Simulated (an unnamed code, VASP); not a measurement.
**Cross-check of CrTe between VASP and the unnamed code**

Aim: how closely do two programs agree when they are given the same cell, functional and k mesh?

Method: plane waves, with VASP 6.6.1 beside it; single point at HSE06, in the unnamed code.

### 1. The starting structure

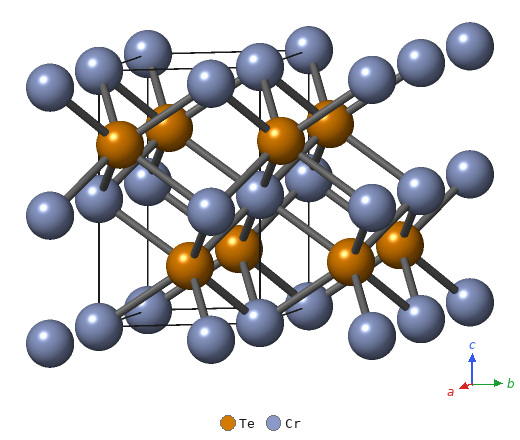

The cell as given, slightly off an axis (tellurium orange, chromium light blue). 2×2×1 cells are drawn. Bonds to atoms that aren't drawn are left out. Some periodic images of atoms are drawn too.

### 2. VASP: single point, HSE06

With cell and atoms fixed, the geometry can't cause a difference; cores, projectors, grids and the points listed under the comparison can.

Lines of VASP's logs that name or quote its potential files are left out.

File INCAR:

```
SYSTEM = CrTe
PREC = Accurate
ENCUT = 400
EDIFF = 1E-06
NELM = 150
ISMEAR = 1
SIGMA = 0.15
LREAL = .FALSE.
ALGO = Normal
LHFCALC = .TRUE.
AEXX = 0.25
GGA = PE
HFSCREEN = 0.2
LASPH = .TRUE.
NBANDS = 26
ISPIN = 2
MAGMOM = 0 0 3 3
LMAXMIX = 4
PRECFOCK = Fast
LORBIT = 11
LWAVE = .FALSE.
LCHARG = .FALSE.
KPAR = 4
```

File POSCAR:

```
CrTe
1.0
    3.9810000000      0.0000000000      0.0000000000
   -1.9905000000      3.4476471325      0.0000000000
    0.0000000000      0.0000000000      6.2110000000
Te Cr
2 2
Direct
    0.6666666667      0.3333333333      0.7500000000
    0.3333333333      0.6666666667      0.2500000000
    0.0000000000      0.0000000000      0.5000000000
    0.0000000000      0.0000000000      0.0000000000
```

File KPOINTS:

```
Automatic mesh
0
Gamma
7 7 4
0 0 0
```

Potentials, in the order of the species: Te and Cr_pv (PBE family, release 64).

On the command line:

```console
mpirun -np 4 vasp_std
```

Numbers of over 12 decimals in the logs are rounded to 6 here.

The program printed:

```text
[banner, memory and clock lines left out]
running    4 mpi-ranks, on    1 nodes
 distrk:  each k-point on    1 cores,    4 groups
 distr:  one band on    1 cores,    1 groups

 POSCAR found type information on POSCAR TeCr
 POSCAR found :  2 types and       4 ions
 LDA part: xc-table for (Slater+PW92), standard interpolation
 found WAVECAR, reading the header
 POSCAR, INCAR and KPOINTS ok, starting setup
 FFT: planning ... GRIDC
 FFT: planning ... GRID_SOFT
 FFT: planning ... GRID
 reading WAVECAR
 the WAVECAR file was read successfully
 initial charge from wavefunction
 entering main loop
       N       E                     dE             d eps       ncg     rms          rms(c)
DAV:   1    -0.350412910943E+02   -0.35041E+02   -0.32055E+00  2994   0.126E+01    0.168E+01
DAV:   2    -0.352980781973E+02   -0.25679E+00   -0.34969E-01  2936   0.407E+00    0.108E+01
DAV:   3    -0.353081964619E+02   -0.10118E-01   -0.82667E-02  2808   0.269E+00    0.669E+00
DAV:   4    -0.353105200211E+02   -0.23236E-02   -0.97339E-03  2904   0.547E-01    0.408E+00
DAV:   5    -0.353103148039E+02    0.20522E-03   -0.27453E-03  2988   0.299E-01    0.246E+00
DAV:   6    -0.353105722713E+02   -0.25747E-03   -0.82313E-04  3004   0.166E-01    0.152E+00
DAV:   7    -0.353105994446E+02   -0.27173E-04   -0.19772E-04  3134   0.101E-01    0.920E-01
DAV:   8    -0.353106304211E+02   -0.30977E-04   -0.45520E-05  2940   0.365E-02    0.556E-01
DAV:   9    -0.353106328352E+02   -0.24140E-05   -0.11442E-05  3002   0.231E-02    0.332E-01
DAV:  10    -0.353106364040E+02   -0.35689E-05   -0.37523E-06  2308   0.126E-02    0.200E-01
DAV:  11    -0.353106374210E+02   -0.10170E-05   -0.11170E-06  1782   0.750E-03    0.120E-01
DAV:  12    -0.353106381845E+02   -0.76355E-06   -0.53825E-07  1418   0.533E-03
   1 F= -.35310638E+02 E0= -.35311042E+02  d E =0.121087E-02  mag=     7.9997
```

From OUTCAR (step 2):

```text
ion  position               nearest neighbor table
   1  0.667  0.333  0.750-   3 2.77   4 2.77   3 2.77   4 2.77   3 2.77   4 2.77
   2  0.333  0.667  0.250-   3 2.77   4 2.77   3 2.77   4 2.77   3 2.77   4 2.77
   3  0.000  0.000  0.500-   1 2.77   2 2.77   1 2.77   2 2.77   1 2.77   2 2.77   4 3.11   4 3.11

  LATTYP: Found a hexagonal cell.
 ALAT       =     3.9810000000
 C/A-ratio  =     1.5601607636

 Subroutine GETGRP returns: Found 24 space group operations
 (whereof 12 operations were pure point group operations)

The static configuration has the point symmetry D_3d.
 The point group associated with its full space group is D_6h.

 Found     24 irreducible k-points:

   k-points           NKPTS =     24   k-points in BZ     NKDIM =    196   number of bands    NBANDS=     26

   dimension x,y,z NGX =    28 NGY =   28 NGZ =   42
   dimension x,y,z NGXF=    56 NGYF=   56 NGZF=   84

   ENCUT  =  400.0 eV  29.40 Ry    5.42 a.u.   6.49  6.49 10.13*2*pi/ulx,y,z

   NELECT =      36.0000    total number of electrons

 k-points in reciprocal lattice and weights: Automatic mesh
   0.00000000  0.00000000  0.00000000       0.005
   0.14285714  0.00000000  0.00000000       0.031
   0.28571429  0.00000000  0.00000000       0.031
   0.42857143  0.00000000  0.00000000       0.031
   0.14285714  0.14285714  0.00000000       0.031
   0.28571429  0.14285714  0.00000000       0.061
   0.42857143  0.14285714  0.00000000       0.031
   0.28571429  0.28571429  0.00000000       0.031
   0.00000000  0.00000000  0.25000000       0.010
[...]
0.42857143  0.14285714  0.50000000       0.031
   0.28571429  0.28571429  0.50000000       0.031

  exchange ACFDT corr.  =         0.00000000  see jH, gK, PRB 81, 115126

 average (electrostatic) potential at core
       1 -82.3762       2 -82.3762       3 -60.7636       4 -60.7636

 E-fermi :   8.7349

 spin component 1
 k-point     1 :       0.0000    0.0000    0.0000
  band No.  band energies     occupation
    ...
     18       6.5087      1.00000
     19       7.2194      1.00000
     20       7.4808      1.00000
     21       7.4808      1.00000
     22       8.3079      1.00021
     23      10.8648     -0.00000
     24      10.8648     -0.00000
     25      11.4082     -0.00000
     26      12.3389      0.00000

 k-point     2 :       0.1429    0.0000    0.0000
  band No.  band energies     occupation
    ...
     17       6.1905      1.00000
     18       6.5052      1.00000
     19       6.5613      1.00000
     20       7.1693      1.00000
     21       7.2772      1.00000
     22       8.9898     -0.01857
     23       9.5564     -0.00000
     24      10.7373     -0.00000
     25      12.5250      0.00000
     26      13.6541      0.00000

 k-point     3 :       0.2857    0.0000    0.0000
  band No.  band energies     occupation
    ...
     18       6.0049      1.00000
     19       6.5044      1.00000
     20       6.6134      1.00000
     21       6.9351      1.00000
     22       8.4393      1.00879
     23       9.5898     -0.00000
     24      10.8450     -0.00000
     25      12.3733      0.00000
     26      13.1949      0.00000

 k-point     4 :       0.4286    0.0000    0.0000
  band No.  band energies     occupation
    ...
     18       5.8790      1.00000
     19       5.9070      1.00000
     20       6.3945      1.00000
     21       6.5196      1.00000
     22       7.9821      1.00000
     23       9.1982     -0.00006
     24      11.0382     -0.00000
     25      12.1480      0.00000
     26      12.7396      0.00000

 k-point     5 :       0.1429    0.1429    0.0000
  band No.  band energies     occupation
    ...
     17       6.0092      1.00000
     18       6.0099      1.00000
     19       6.4899      1.00000
     20       6.8215      1.00000
     21       7.0621      1.00000
     22       9.4365     -0.00000
     23       9.5512     -0.00000
     24       9.6220     -0.00000
     25      13.1591      0.00000
     26      13.9001      0.00000

 k-point     6 :       0.2857    0.1429    0.0000
  band No.  band energies     occupation
    ...
     18       5.9171      1.00000
     19       6.2572      1.00000
     20       6.4320      1.00000
     21       6.8150      1.00000
     22       8.4808      1.01881
     23       9.3162     -0.00000
     24       9.6419     -0.00000
     25      11.8400      0.00000
     26      13.6358      0.00000

  energy-cutoff  :      400.00
  volume of cell :       85.25
      direct lattice vectors                 reciprocal lattice vectors
     3.981000000  0.000000000  0.000000000     0.251193168  0.145026443  0.000000000
    -1.990500000  3.447647133  0.000000000     0.000000000  0.290052886  0.000000000
     0.000000000  0.000000000  6.211000000     0.000000000  0.000000000  0.161004669

 POSITION                                       TOTAL-FORCE (eV/Angst)
 -----------------------------------------------------------------------------------
      1.99050      1.14922      4.65825         0.000000      0.000000      0.000000
     -0.00000      2.29843      1.55275        -0.000000     -0.000000     -0.000000
      0.00000      0.00000      3.10550        -0.000000      0.000000     -0.000000
      0.00000      0.00000      0.00000         0.000000      0.000000     -0.000000
 -----------------------------------------------------------------------------------
    total drift:                                0.000001     -0.000004     -0.000001

  FREE ENERGIE OF THE ION-ELECTRON SYSTEM (eV)
  ---------------------------------------------------
  free  energy   TOTEN  =       -35.3106381845 eV

  energy  without entropy=      -35.3118490510  energy(sigma->0) =      -35.31104181

 total charge
# of ion       s       p       d       tot
------------------------------------------
    1        1.325   2.246   0.049   3.621
    2        1.325   2.246   0.049   3.621
    3        0.232   6.195   4.230  10.657
    4        0.232   6.195   4.230  10.657
--------------------------------------------------
tot          3.115  16.882   8.559  28.555

 magnetization (x)
# of ion       s       p       d       tot
------------------------------------------
    1        0.004  -0.233   0.029  -0.200
    2        0.004  -0.233   0.029  -0.200
    3        0.048   0.040   3.784   3.873
    4        0.048   0.040   3.784   3.873
--------------------------------------------------
tot          0.105  -0.386   7.626   7.345

[... 6 further parts left out ...]
```

(Part 1 of 2 ends here.)

[Lines on the potential files, build, host, timing and source positions are cut from VASP's logs without a mark.]

[Logs are printed without paths, hosts, clocks, repeated set-up lines and the standing remarks that a program may print on its own settings, such as how far it seeks lower states.]

[Hosts, paths, dates, database ids (printed as entryN), source tags and the programs' standing remarks are cut or masked in the printed files.]
